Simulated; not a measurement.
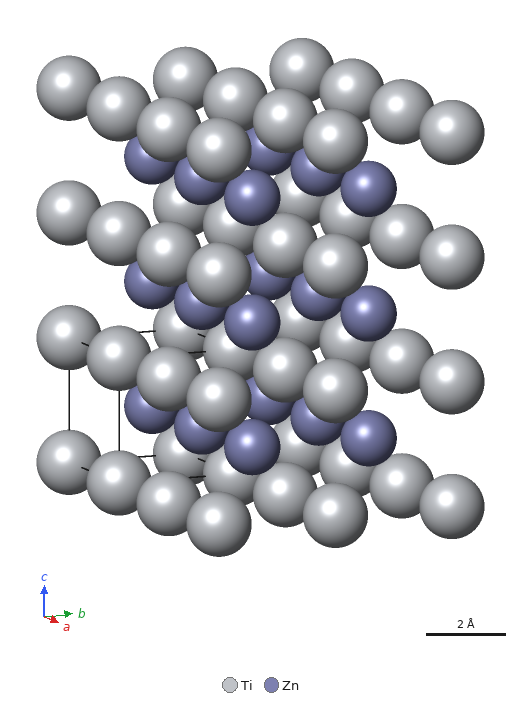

*The input geometry (spheres-only view of the cell of the calculation, repeated 3 × 2 × 3, seen slightly off an axis). An atom can appear more than once, as a periodic image.*

## TiZn: geometry relaxation

The run: geometry relaxation of TiZn (Pm-3m, 2 atoms in the cell). Method and program: DFT PBEsol, scalar-relativistic, plane waves, PAW, no spin polarisation.

The structure was made by swapping elements on the sites of another compound; it need not be a known phase. It belongs to a series of runs on one base structure; here: Sc -> Ti on all its sites, cell and atoms relaxed.

## Log
```
Engine: dft, aarch64-unknown-linux-gnu
Pseudopotentials: kind: paw
Pseudopotential: Ti, paw, valence charge 12, recommended cutoff 420 eV (normal), Ti.paw
Pseudopotential: Zn, paw, valence charge 12, recommended cutoff 420 eV (normal), Zn.paw
Functional definition: PBEsol
  exchange = pbesol_x
  correlation = pbesol_c
Crystal: 2 atoms, lattice volume = 33.515 Å³
Basis set: ecut = 420 eV, 691 PW (Γ), exchange–correlation on 48×48×48 points (8 copies of the dense FFT grid, shifted against one another)
Bands: 16, of which v1, the nominal top of the filled ones, is band 12 counted from 1 (11 counted from 0)
Symmetry: 48 space group operations
Space group: Pm-3m (ITA 221), of the structure as read, at distance tolerance 3.2e-5 Å
k-points: 20 of 216
Non-local potential: Ti, projectors of the file, l = 0: 3, l = 1: 2, l = 2: 3, l = 3: 1
Non-local potential: Zn, projectors of the file, l = 0: 2, l = 1: 2, l = 2: 3, l = 3: 1
PAW form: soft (Blöchl's): semilocal exchange-correlation on the pseudo side does not see the compensation charge
PAW frozen core: Ti, regenerated for the run's functional, and the local potential with it (the file was generated under x = pbe(κ = 0.804, μ = 0.2195149727645171), c = pbe(β = 0.06672455060314922))
PAW frozen core: Zn, regenerated for the run's functional, and the local potential with it (the file was generated under x = pbe(κ = 0.804, μ = 0.2195149727645171), c = pbe(β = 0.06672455060314922))
PAW one-centre angular grid: Ti, 590 points (default); XC on 64 Gauss nodes
PAW one-centre angular grid: Zn, 590 points (default); XC on 64 Gauss nodes
Initial density: superposition of atomic densities (neutral atoms: chi_scale 0, normalization atom), corrected by the library's trained network
Initial wavefunctions: pseudopotential atomic-orbital guess
Functional: x = pbesol(κ = 0.804, μ = 0.12345679012345678), c = pbesol(β = 0.046)
SCF iter   1: F=—  HF=-5755.089175 eV  |F-HF|=—  |Δ(HF+E_count)|=         —  Δρ=7.62e-3  dr2=2.14e-2  ethr=1.77e-3  ⟨swp⟩=4.9  Hψ=1506  notcnv=0
preconditioner: auto → none  [insulator: Δε(μ)=0.253 eV  Ē_g=7.004 eV  σ=0.100 eV  W_gap=0.85  n_scr=6 (ndim 8)  ℏωp=25.7 eV  f_vac=0.000  D(μ)=0.69/eV (n_scr^D=0)  ε∞_Penn≈14.4]
SCF iter   2: F=—  HF=-5755.083847 eV  |F-HF|=—  |Δ(HF+E_count)|=   5.33e-3  Δρ=1.62e-3  dr2=5.69e-4  ethr=8.94e-5  ⟨swp⟩=2.1  Hψ=578  notcnv=0
SCF iter   3: F=—  HF=-5755.083814 eV  |F-HF|=—  |Δ(HF+E_count)|=   3.27e-5  Δρ=4.83e-4  dr2=2.62e-5  ethr=2.37e-6  ⟨swp⟩=2.1  Hψ=381  notcnv=0
SCF iter   4: F=—  HF=-5755.083815 eV  |F-HF|=—  |Δ(HF+E_count)|=   6.67e-7  Δρ=2.87e-4  dr2=1.77e-5  ethr=1.09e-7  ⟨swp⟩=2.1  Hψ=490  notcnv=0
SCF iter   5: F=—  HF=-5755.083806 eV  |F-HF|=—  |Δ(HF+E_count)|=   8.64e-6  Δρ=1.37e-5  dr2=5.75e-8  ethr=7.37e-8  ⟨swp⟩=2.0  Hψ=442  notcnv=0
SCF iter   6: F=-5755.083806 eV  HF=-5755.083806 eV  |F-HF|=6.37e-8  |Δ(HF+E_count)|=   2.39e-8  Δρ=1.13e-5  dr2=3.97e-8  ethr=2.40e-10  ⟨swp⟩=4.5  Hψ=1135  notcnv=0
SCF 1 converged in 6 iterations: F = -5755.083806 eV  dr2 = 3.97e-8
  greatest PAW one-centre occupation: 0.999 electrons in one spin orbital (limit 2), on the Ti atom at site 0 (counted from 0), in its partial waves of l = 0
relax step   1: F+E_penalty+E_count = -5755.08380635 eV  Δ(F+E_penalty+E_count) = +0.000e0 eV  max|allowed force component| = 1.554e-28 eV/Å  Δτ_max = 0.0000 Å  P = -11.587 GPa  Ω = 33.515 Å³  (6 SCF iters, dr2 threshold 1.00e-7 eV, accepted)
Crystal: 2 atoms, lattice volume = 28.848 Å³
Basis set: ecut = 420 eV, 587 PW (Γ), exchange–correlation on 48×48×48 points (8 copies of the dense FFT grid, shifted against one another)
Initial density: handed on by an earlier stage of this run
Initial wavefunctions: those handed on with the density
iter 1 solved again at ethr=4.47e-4 eV; its pass at ethr=3.10e-3 eV (dr2=1.07e-1 eV) is discarded
SCF iter   1: F=—  HF=-5755.253585 eV  |F-HF|=—  |Δ(HF+E_count)|=         —  Δρ=2.26e-2  dr2=1.08e-1  ethr=4.47e-4  ⟨swp⟩=1.0  Hψ=1919  notcnv=0
preconditioner: auto → none  [insulator: Δε(μ)=0.265 eV  Ē_g=7.239 eV  σ=0.100 eV  W_gap=0.82  n_scr=6 (ndim 8)  ℏωp=27.7 eV  f_vac=0.000  D(μ)=0.71/eV (n_scr^D=6)  ε∞_Penn≈15.6]
SCF iter   2: F=—  HF=-5755.225562 eV  |F-HF|=—  |Δ(HF+E_count)|=   2.80e-2  Δρ=3.56e-3  dr2=1.25e-3  ethr=4.47e-4  ⟨swp⟩=2.0  Hψ=547  notcnv=0
SCF iter   3: F=—  HF=-5755.221968 eV  |F-HF|=—  |Δ(HF+E_count)|=   3.59e-3  Δρ=2.03e-3  dr2=1.00e-3  ethr=5.21e-6  ⟨swp⟩=2.0  Hψ=657  notcnv=0
SCF iter   4: F=—  HF=-5755.221624 eV  |F-HF|=—  |Δ(HF+E_count)|=   3.44e-4  Δρ=4.71e-4  dr2=5.49e-5  ethr=4.18e-6  ⟨swp⟩=2.1  Hψ=422  notcnv=0
SCF iter   5: F=—  HF=-5755.221633 eV  |F-HF|=—  |Δ(HF+E_count)|=   9.62e-6  Δρ=4.86e-5  dr2=5.40e-7  ethr=2.29e-7  ⟨swp⟩=2.0  Hψ=441  notcnv=0
SCF iter   6: F=-5755.221634 eV  HF=-5755.221634 eV  |F-HF|=1.01e-8  |Δ(HF+E_count)|=   5.50e-7  Δρ=1.29e-5  dr2=2.41e-8  ethr=8.33e-10  ⟨swp⟩=5.5  Hψ=1474  notcnv=0
SCF 2 converged in 6 iterations: F = -5755.221634 eV  dr2 = 2.41e-8
relax step   2: F+E_penalty+E_count = -5755.22163375 eV  Δ(F+E_penalty+E_count) = -1.378e-1 eV  max|allowed force component| = 1.397e-30 eV/Å  Δτ_max = 0.0000 Å  P = +4.424 GPa  Ω = 28.848 Å³  energy of the carried Pulay correction = +1.195e-3 eV  (6 SCF iters, dr2 threshold 2.00e-7 eV, accepted)
Crystal: 2 atoms, lattice volume = 30.002 Å³
iter 1 solved again at ethr=3.77e-5 eV; its pass at ethr=3.10e-3 eV (dr2=9.04e-3 eV) is discarded
SCF iter   1: F=—  HF=-5755.236277 eV  |F-HF|=—  |Δ(HF+E_count)|=         —  Δρ=6.26e-3  dr2=9.06e-3  ethr=3.77e-5  ⟨swp⟩=1.1  Hψ=1873  notcnv=0
preconditioner: auto → none  [insulator: Δε(μ)=0.296 eV  Ē_g=7.476 eV  σ=0.100 eV  W_gap=0.88  n_scr=6 (ndim 8)  ℏωp=27.1 eV  f_vac=0.000  D(μ)=0.70/eV (n_scr^D=6)  ε∞_Penn≈14.2]
SCF iter   2: F=—  HF=-5755.233917 eV  |F-HF|=—  |Δ(HF+E_count)|=   2.36e-3  Δρ=1.38e-3  dr2=2.30e-4  ethr=3.77e-5  ⟨swp⟩=2.0  Hψ=471  notcnv=0
SCF iter   3: F=—  HF=-5755.233532 eV  |F-HF|=—  |Δ(HF+E_count)|=   3.84e-4  Δρ=6.10e-4  dr2=9.80e-5  ethr=9.57e-7  ⟨swp⟩=2.0  Hψ=554  notcnv=0
SCF iter   4: F=—  HF=-5755.233504 eV  |F-HF|=—  |Δ(HF+E_count)|=   2.86e-5  Δρ=9.53e-5  dr2=1.92e-6  ethr=4.09e-7  ⟨swp⟩=2.0  Hψ=426  notcnv=0
iter 5 did not close the SCF: its close was put off for the readings that it lacked (scf_convergence_deferred on its scf_iter line)
SCF iter   5: F=-5755.233506 eV  HF=-5755.233506 eV  |F-HF|=1.25e-7  |Δ(HF+E_count)|=   1.98e-6  Δρ=2.30e-5  dr2=1.84e-7  ethr=8.01e-9  ⟨swp⟩=2.0  Hψ=506  notcnv=0
SCF iter   6: F=-5755.233506 eV  HF=-5755.233506 eV  |F-HF|=1.12e-9  |Δ(HF+E_count)|=   3.01e-8  Δρ=3.02e-6  dr2=1.40e-9  ethr=7.65e-10  ⟨swp⟩=2.6  Hψ=1191  notcnv=0
SCF 3 converged in 6 iterations: F = -5755.233506 eV  dr2 = 1.40e-9
relax step   3: F+E_penalty+E_count = -5755.23350585 eV  Δ(F+E_penalty+E_count) = -1.187e-2 eV  max|allowed force component| = 4.536e-30 eV/Å  Δτ_max = 0.0000 Å  P = -0.859 GPa  Ω = 30.002 Å³  energy of the carried Pulay correction = +8.833e-4 eV  (6 SCF iters, dr2 threshold 2.00e-7 eV, accepted)
Crystal: 2 atoms, lattice volume = 29.801 Å³
iter 1 solved again at ethr=9.78e-7 eV; its pass at ethr=3.10e-3 eV (dr2=2.35e-4 eV) is discarded
SCF iter   1: F=—  HF=-5755.234173 eV  |F-HF|=—  |Δ(HF+E_count)|=         —  Δρ=1.05e-3  dr2=2.50e-4  ethr=9.78e-7  ⟨swp⟩=2.4  Hψ=1796  notcnv=0
preconditioner: auto → none  [insulator: Δε(μ)=0.290 eV  Ē_g=7.389 eV  σ=0.100 eV  W_gap=0.87  n_scr=6 (ndim 8)  ℏωp=27.2 eV  f_vac=0.000  D(μ)=0.71/eV (n_scr^D=6)  ε∞_Penn≈14.6]
SCF iter   2: F=—  HF=-5755.234112 eV  |F-HF|=—  |Δ(HF+E_count)|=   6.10e-5  Δρ=2.16e-4  dr2=5.40e-6  ethr=9.78e-7  ⟨swp⟩=2.0  Hψ=444  notcnv=0
SCF iter   3: F=—  HF=-5755.234112 eV  |F-HF|=—  |Δ(HF+E_count)|=   8.01e-7  Δρ=9.90e-5  dr2=2.56e-6  ethr=2.25e-8  ⟨swp⟩=2.0  Hψ=478  notcnv=0
iter 4 did not close the SCF: its close was put off for the readings that it lacked (scf_convergence_deferred on its scf_iter line)
SCF iter   4: F=-5755.234111 eV  HF=-5755.234111 eV  |F-HF|=1.35e-9  |Δ(HF+E_count)|=   9.28e-7  Δρ=1.65e-5  dr2=6.21e-8  ethr=1.07e-8  ⟨swp⟩=2.0  Hψ=420  notcnv=0
iter 5 did not close the SCF: its close was put off for the readings that it lacked (scf_convergence_deferred on its scf_iter line)
SCF iter   5: F=-5755.234111 eV  HF=-5755.234111 eV  |F-HF|=3.45e-9  |Δ(HF+E_count)|=   4.41e-8  Δρ=3.75e-6  dr2=5.00e-9  ethr=2.59e-10  ⟨swp⟩=2.0  Hψ=481  notcnv=0
SCF iter   6: F=-5755.234111 eV  HF=-5755.234111 eV  |F-HF|=9.09e-13  |Δ(HF+E_count)|=  5.54e-10  Δρ=2.90e-7  dr2=1.19e-11  ethr=2.08e-11  ⟨swp⟩=2.0  Hψ=993  notcnv=0
SCF 4 converged in 6 iterations: F = -5755.234111 eV  dr2 = 1.19e-11
relax step   4: F+E_penalty+E_count = -5755.23411149 eV  Δ(F+E_penalty+E_count) = -6.056e-4 eV  max|allowed force component| = 1.315e-30 eV/Å  Δτ_max = 0.0000 Å  P = -0.016 GPa  Ω = 29.801 Å³  energy of the carried Pulay correction = +9.369e-4 eV  (6 SCF iters, dr2 threshold 2.00e-7 eV, accepted)
Initial wavefunctions: pseudopotential atomic-orbital guess (no wavefunctions were taken with the density)
iter 1 solved again at ethr=3.77e-8 eV; its pass at ethr=3.10e-3 eV (dr2=9.06e-6 eV) is discarded
SCF iter   1: F=—  HF=-5755.233148 eV  |F-HF|=—  |Δ(HF+E_count)|=         —  Δρ=1.39e-4  dr2=1.50e-6  ethr=3.77e-8  ⟨swp⟩=3.1  Hψ=2339  notcnv=0
preconditioner: auto → none  [insulator: Δε(μ)=0.291 eV  Ē_g=7.405 eV  σ=0.100 eV  W_gap=0.87  n_scr=6 (ndim 8)  ℏωp=27.2 eV  f_vac=0.000  D(μ)=0.71/eV (n_scr^D=6)  ε∞_Penn≈14.5]
SCF iter   2: F=—  HF=-5755.233159 eV  |F-HF|=—  |Δ(HF+E_count)|=   1.12e-5  Δρ=1.55e-4  dr2=3.22e-6  ethr=6.27e-9  ⟨swp⟩=2.1  Hψ=489  notcnv=0
SCF iter   3: F=—  HF=-5755.233159 eV  |F-HF|=—  |Δ(HF+E_count)|=   2.00e-7  Δρ=4.08e-5  dr2=3.61e-7  ethr=6.27e-9  ⟨swp⟩=2.0  Hψ=477  notcnv=0
SCF iter   4: F=—  HF=-5755.233159 eV  |F-HF|=—  |Δ(HF+E_count)|=   3.00e-7  Δρ=4.99e-6  dr2=2.74e-9  ethr=1.51e-9  ⟨swp⟩=2.0  Hψ=474  notcnv=0
iter 5 did not close the SCF: its close was put off for the readings that it lacked (scf_convergence_deferred on its scf_iter line)
SCF iter   5: F=-5755.233159 eV  HF=-5755.233159 eV  |F-HF|=2.55e-11  |Δ(HF+E_count)|=   1.20e-9  Δρ=9.75e-7  dr2=8.57e-11  ethr=1.14e-11  ⟨swp⟩=2.4  Hψ=566  notcnv=0
SCF iter   6: F=-5755.233159 eV  HF=-5755.233159 eV  |F-HF|=2.73e-12  |Δ(HF+E_count)|=  4.00e-11  Δρ=9.76e-8  dr2=2.60e-12  ethr=1.00e-12  ⟨swp⟩=2.4  Hψ=1013  notcnv=0
SCF 5 converged in 6 iterations: F = -5755.233159 eV  dr2 = 2.60e-12
relax step   5: F+E_penalty+E_count = -5755.23315867 eV  Δ(F+E_penalty+E_count) = +9.528e-4 eV  max|allowed force component| = 2.005e-30 eV/Å  Δτ_max = 0.0000 Å  P = -0.010 GPa  Ω = 29.801 Å³  stress off target by 9.98e-3 GPa  SCF on the basis re-selected at this cell (its energy is not comparable with the rows above)  (6 SCF iters)
```

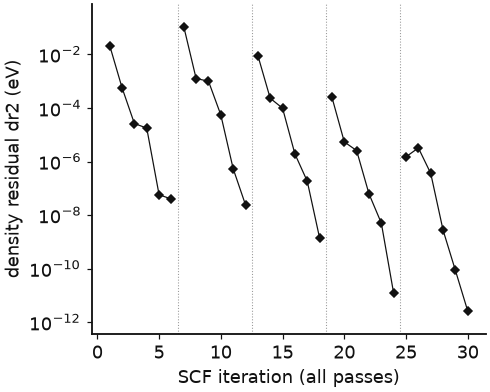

*Convergence of the self-consistent field: density residual dr2 against the SCF iteration. The dotted lines part the SCF passes of the relaxation: geometry steps, rejected trials and re-solves on a re-selected basis.*

The 5 passes take 6 iterations each, 30 in all.

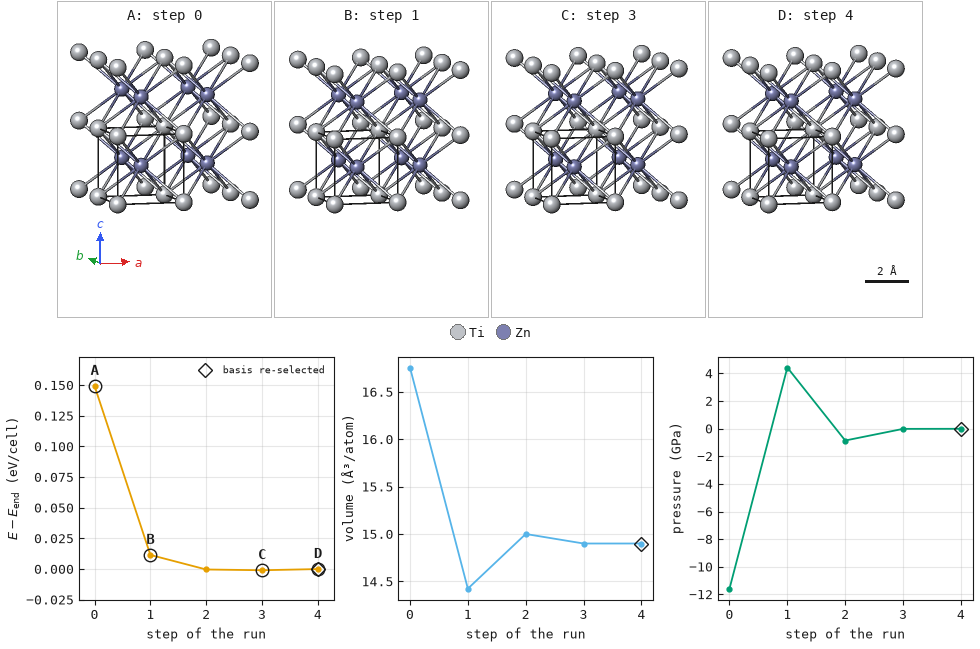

*Frames of the relaxation (ball-and-stick view of the cell of the calculation, repeated 2 × 2 × 2, seen slightly off an axis) above the curves, on which the letters mark them (the first geometry is step 0 here and step 1 in the log).*

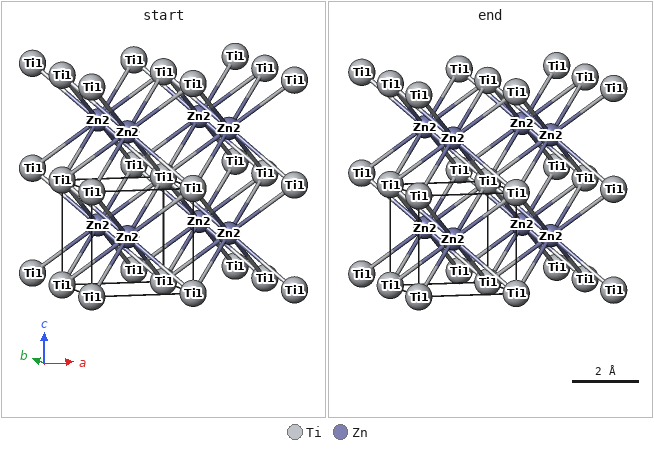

*Before (left) and after (right) the relaxation, at one scale (ball-and-stick view of the cell of the calculation, repeated 2 × 2 × 2, seen slightly off an axis).*

After 3 geometry steps the energy has fallen by 0.150 eV per cell of the calculation. All forces vanish by symmetry, so only the cell relaxes. The pressure goes from −11.59 to −0.01 GPa. The atoms keep their places relative to the cell (all moves are under 0.005 Å). The volume changes by −11.1 %, with a = b = c 3.224 → 3.100 Å (−3.8 %). Among the contacts that change: Ti1–Zn2 2.792 → 2.685 Å. The space group stays Pm-3m (No. 221). A last SCF at the same geometry on a re-selected plane-wave basis shifts the energy by +1.0 meV per cell of the calculation. (Atoms are counted from 1 in the order of the input.)

```
basis re-selected at this cell: Δ(F+E_penalty+E_count) = +9.528e-4 eV, ΔP = +0.006 GPa vs the last step (what re-selecting the basis moved, of the pressure what is left beyond the Pulay correction that the steps carried, after the strain that the cell walked since its last selection, with what the two solves' SCF thresholds leave and, on support functions, any second-order correction that the steps lacked; it is no measure of the basis error at this ecutwfc). This SCF's stress stands 9.98e-3 GPa from its target on what of the cell is left free (relax.cell.stress_tol is 5.00e-1 GPa) and its largest allowed force component is 2.01e-30 eV/Å (relax.f_tol is 5.00e-2 eV/Å): within both
SCF converged after 6 iterations
Free energy (F): -5755.233159 eV
Harris-Foulkes:  -5755.233159 eV  (|F-HF|=2.73e-12)
Internal energy: -5755.229604 eV  (E = F + TS)
E sigma→0 (E₀):  -5755.231381 eV
Entropy (-TS):   -0.003555 eV (-1.778 meV/atom)
Fermi energy:    13.182270 eV
--- Per-component energies (eV) ---
  E_band       = -78.914940
  E_kinetic    = 404.819368
  E_local      = -2237.304684  (includes V_loc(G=0)·N_el)
  E_nonlocal   = 617.646817
  E_hartree    = 933.888735
  E_xc         = -234.814896
  E_vxc        = -177.099340  (∫ρ·V_xc dr)
  E_paw        = -2806.451421  (= ΣΔE_a)
  E_vpaw       = -554.754280  (= ΣTr[D̂ρ^β])
  E_aug_tail   = -0.000243  (compensation charges beyond the density's cutoff)
  E_ewald      = -2433.950020
  E_core_change = 0.936739  (= ΣΔE_core)
  E_smearing   = -0.003555  (= −TS)
  E_closure    = 0.000000  (closes the sum)
  Σ components = -5755.233159   (vs F -5755.233159, Δ=0.00e0)
--- Forces (eV/Å), atoms counted from 1 ---
  atom   1  Ti    -0.00000000     0.00000000     0.00000000
  atom   2  Zn     0.00000000     0.00000000     0.00000000
  max |Σ_I F_I| component: 2.30e-30 eV/Å
--- Stress (GPa, compression-positive) ---
       -0.009977       0.000000       0.000000
        0.000000      -0.009977       0.000000
        0.000000       0.000000      -0.009977
  P = ⅓ Tr σ = -0.0100 GPa (-0.100 kbar)
--- Band table (eV; the first three rows and the last of 20) ---
  k-point 0: bands = ["-43.3897", "-19.6566", "-19.6566", "-19.6566", "4.6273", "5.8521", "5.8521", "6.3624", "6.3624", "6.3624", "12.7108", "12.7108", "15.5322", "15.5322", "15.5322", "19.7448"]
  k-point 1: bands = ["-43.3846", "-19.7112", "-19.6521", "-19.6521", "5.1002", "5.8957", "5.9595", "6.3366", "6.3366", "6.3759", "12.5890", "12.7372", "14.9606", "14.9606", "15.5254", "17.9663"]
  k-point 2: bands = ["-43.3744", "-19.8191", "-19.6431", "-19.6431", "5.9231", "5.9843", "6.2859", "6.2859", "6.4030", "6.7273", "11.2735", "12.7942", "14.1555", "14.1555", "15.5117", "16.6792"]
  k-point 19: bands = ["-43.3306", "-19.8162", "-19.8162", "-19.8162", "6.0293", "6.0293", "6.0293", "6.6454", "6.6454", "10.8875", "10.8875", "10.8875", "15.4340", "16.3270", "16.3270", "19.0777"]
--- Relaxed structure (4 steps of the walk, 4 accepted, 1 SCFs on fresh bases) ---
  F+E_penalty+E_count = -5755.23315867 eV   max|allowed force component| = 2.005e-30 eV/Å   (the final SCF, on the basis selected at the relaxed cell)
  cell:  # Å, volume = 29.8015 Å³
    - [3.100363044779573, -9.950638046000717e-34, -4.975319023000359e-34]
    - [-6.0987781572262474e-34, 3.100363044779573, -2.5679065925163143e-34]
    - [9.148167235839369e-34, -2.5679065925163143e-34, 3.100363044779573]
  atoms:
    - { symbol: Ti, position: [-1.3539896460568438e-33, 7.96464497679868e-35, 1.592928995360868e-34] }
    - { symbol: Zn, position: [0.5, 0.5, 0.5] }
```

## Trajectory as extended XYZ (Å, eV, eV/Å), 5 frames, from step=1 to step=5
```
2
Lattice="3.2241 0.0000 0.0000 0.0000 3.2241 0.0000 0.0000 0.0000 3.2241" Properties=species:S:1:pos:R:3:forces:R:3 step=1 energy=-5755.08381 pressure_GPa=-11.59
Ti    0.0000    0.0000    0.0000    0.0000   0.0000   0.0000
Zn    1.6121    1.6121    1.6121    0.0000   0.0000   0.0000
2
Lattice="3.0670 0.0000 0.0000 0.0000 3.0670 0.0000 0.0000 0.0000 3.0670" Properties=species:S:1:pos:R:3:forces:R:3 step=2 energy=-5755.22163 pressure_GPa=4.42
Ti    0.0000    0.0000    0.0000    0.0000   0.0000   0.0000
Zn    1.5335    1.5335    1.5335    0.0000   0.0000   0.0000
2
Lattice="3.1073 0.0000 0.0000 0.0000 3.1073 0.0000 0.0000 0.0000 3.1073" Properties=species:S:1:pos:R:3:forces:R:3 step=3 energy=-5755.23351 pressure_GPa=-0.86
Ti    0.0000    0.0000    0.0000    0.0000   0.0000   0.0000
Zn    1.5537    1.5537    1.5537    0.0000   0.0000   0.0000
2
Lattice="3.1004 0.0000 0.0000 0.0000 3.1004 0.0000 0.0000 0.0000 3.1004" Properties=species:S:1:pos:R:3:forces:R:3 step=4 energy=-5755.23411 pressure_GPa=-0.02
Ti    0.0000    0.0000    0.0000    0.0000   0.0000   0.0000
Zn    1.5502    1.5502    1.5502    0.0000   0.0000   0.0000
2
Lattice="3.1004 0.0000 0.0000 0.0000 3.1004 0.0000 0.0000 0.0000 3.1004" Properties=species:S:1:pos:R:3:forces:R:3 step=5 energy=-5755.23316 pressure_GPa=-0.01
Ti    0.0000    0.0000    0.0000    0.0000   0.0000   0.0000
Zn    1.5502    1.5502    1.5502    0.0000   0.0000   0.0000
```

The run was set up as follows.

## The input
```yaml
crystal:
  lattice:
    - [3.2241318979, 0.0, 0.0]
    - [0.0, 3.2241318979, 0.0]
    - [0.0, 0.0, 3.2241318979]
  atoms:
    - { symbol: Ti, position: [0.0, 0.0, 0.0] }
    - { symbol: Zn, position: [0.5, 0.5, 0.5] }
basis:
  ecutwfc: 420
kpoints:
  mp_grid: { grid: [6, 6, 6] }
hamiltonian:
  xc: pbesol
scf:
  occupations: { method: gaussian, width: 0.1 }
output:
  forces: true
  stress: true
  eigenvalues: true
relax:
  adjacent_minimum: "off"
  f_tol: 0.05
  max_steps: 60
  cell: { stress_tol: 0.5 }
```

Launched with:
```bash
dft run input.yaml --threads 1 --pin off --max-ram 2560MiB --backend cpu --events-out ev --progress --plain --runs-dir out
```

## Summary

- outcome: converged
- space group (tolerance 0.01 Å): Pm-3m (221)
- electrons treated: 24
- free energy: −5755.2332 eV
- Fermi energy: 13.182 eV
- gap on the k-point mesh: none (metallic)
- pressure: −0.01 GPa
- final volume: 29.80 Å³
- largest force (length of the vector) at the end: under 0.001 eV/Å
- final cell: a = 3.100 Å, b = 3.100 Å, c = 3.100 Å, α = 90.00°, β = 90.00°, γ = 90.00°
- hardware: 1 thread of Arm Neoverse V1, 24 GiB of memory available, shared host
- wall time: 6.2 s
- peak memory: 0.27 GiB
